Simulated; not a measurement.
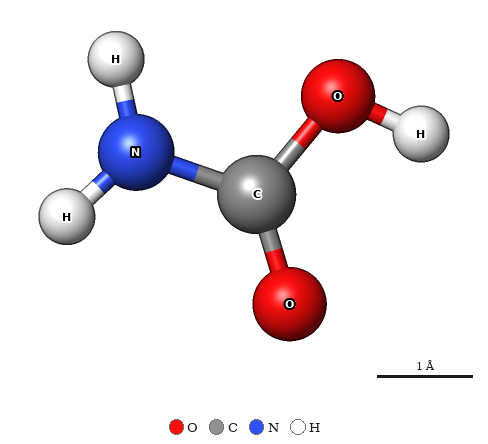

*The input geometry (ball-and-stick view, seen on its broad side).*

Single-point calculation of CH3NO2

- system: CH3NO2
- method: RKS B2PLYP (frozen core)/def2-TZVPP

The geometry comes from this level: PBE0-D4/def2-TZVP.

**Input**
```yaml
crystal:
  periodic: [false, false, false]
  atoms:
    - {symbol: O, position_ang: [-0.195212, 1.477547, 0.079626]}
    - {symbol: C, position_ang: [0.727985, 0.933547, -0.473244]}
    - {symbol: O, position_ang: [1.718272, 1.603737, -1.103967]}
    - {symbol: N, position_ang: [0.924310, -0.398527, -0.553851]}
    - {symbol: H, position_ang: [0.252485, -1.004204, -0.123871]}
    - {symbol: H, position_ang: [1.504453, 2.538393, -1.000498]}
    - {symbol: H, position_ang: [1.717725, -0.778002, -1.034079]}
basis:
  gaussian: {orbitals: def2-TZVPP}
hamiltonian: {xc: {name: B2PLYP}}
```

Hardware: 4 threads of Arm Neoverse V1, 23 GiB of memory available, shared host.

Launch command:
```bash
dft run in.yaml --threads 4 --pin off --events-out ev --progress --plain --max-ram 9574MiB
```

**Output**
```
Functional definition: B2PLYP
  name "B2PLYP"
  cite "Grimme, J. Chem. Phys. 124, 034108 (2006) doi:10.1063/1.2148954"
  cite "Becke, Phys. Rev. A 38, 3098 (1988) doi:10.1103/PhysRevA.38.3098"
  cite "Lee, Yang & Parr, Phys. Rev. B 37, 785 (1988) doi:10.1103/PhysRevB.37.785"
  parameter a = 0.53
  parameter c = 0.27
  exchange = (1 - a)*b88_x + a*exact_x
  correlation = (1 - c)*lyp_c + c*(mp2_os + mp2_ss)
1037 factors; integrals over basis functions are off by at most 7.4e-4 eV
mean field evaluation 1: about -6656.0453 eV, gradient 5.9e1 eV
mean field evaluation 2: about -6656.0459 eV, gradient 5.9e1 eV
mean field evaluation 4: about -6661.6403 eV, gradient 7.4e0 eV
mean field evaluation 8: about -6661.7318 eV, gradient 5.3e-1 eV
mean field evaluation 16: about -6661.7324 eV, gradient 9.2e-5 eV
mean field -6661.73241098 eV, -244.8141506190 hartree, gradient 2.5e-6 eV, S^2 0.000000; 0 other end points of the search recorded, 0 dependent functions left out
4 core orbitals not correlated: weight in the atoms' cores, before any rotation towards them, 1.000 or more for the frozen orbitals, at most 0.000 for the correlated occupied ones
reference -6661.73253481 eV, -244.8141551699 hartree; 12, 12 occupied and 150, 150 virtual orbitals, 1037 factors
second order -27.27843173 eV of doubles, -0.00000000 eV of singles
Total energy: -6669.09771138 eV, -245.0848204164 hartree
```

**Key numbers**

| quantity | value |
| --- | --- |
| outcome | converged |
| total energy | −6669.0977 eV |
| mean-field energy | −6661.7325 eV |
| SCF solution under orbital rotations | stable |
| wall time | 2.1 s (CPU time 7.5 s) |
| peak memory | 0.5 GiB |
